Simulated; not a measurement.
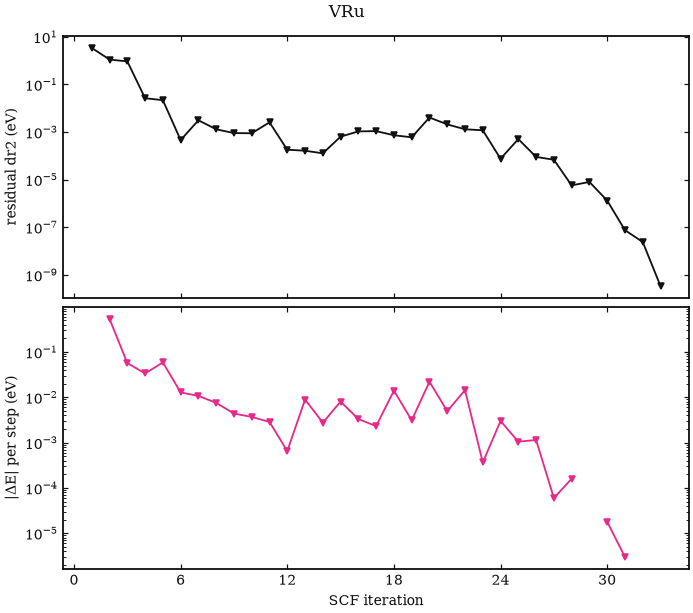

The plot shows the SCF iterations of a calculation: density residual dr2, step-to-step change of the Harris–Foulkes energy. Energy differences below 3 × 10⁻⁶ eV aren't drawn. dr2 is the charge part; the magnetisation has a residual of its own.

VRu (2 atoms in the cell), run with an electronic-structure code.

```
crystal:
  lattice:
    - [2.9964317064, 0.0, 0.0]
    - [0.0, 2.9964317064, 0.0]
    - [0.0, 0.0, 2.9964203005]
  atoms:
    - { symbol: V, position: [0.5, 0.5, 0.5], spin: 1.05 }
    - { symbol: Ru, position: [0.0, 0.0, 0.0], spin: -0.14 }
basis:
  ecutwfc: 500
kpoints:
  mp_grid: { grid: [14, 14, 14] }
hamiltonian:
  xc: r2scan
  hubbard: { sites: [{ species: Ru, l: d, u_eff: 4.0 }], double_counting: fll }
scf:
  occupations: { method: gaussian, width: 0.1 }
output:
  forces: true
  eigenvalues: true
  stress: true
magnetization:
  spin_polarized: true
```

Launched with:
```bash
dft run input.yaml --threads 1 --pin off --max-ram 2560MiB --backend cpu --events-out ev --progress --plain --runs-dir out
```

### Was self-consistency reached?

It converged, after 33 iterations. The residual falls unevenly and jumps up by a factor of two or more 5 times on the way down. The program keeps the magnetisation out of the quasi-Newton mixer until iteration 10 and then restarts the mixer with it. The program put off closing at iteration 31, as the moment had not settled.

Run time: the run behind this (2 atoms in its input) took 64 s of wall time on one thread of Arm Neoverse V1. The host was shared, and the program was a development build.
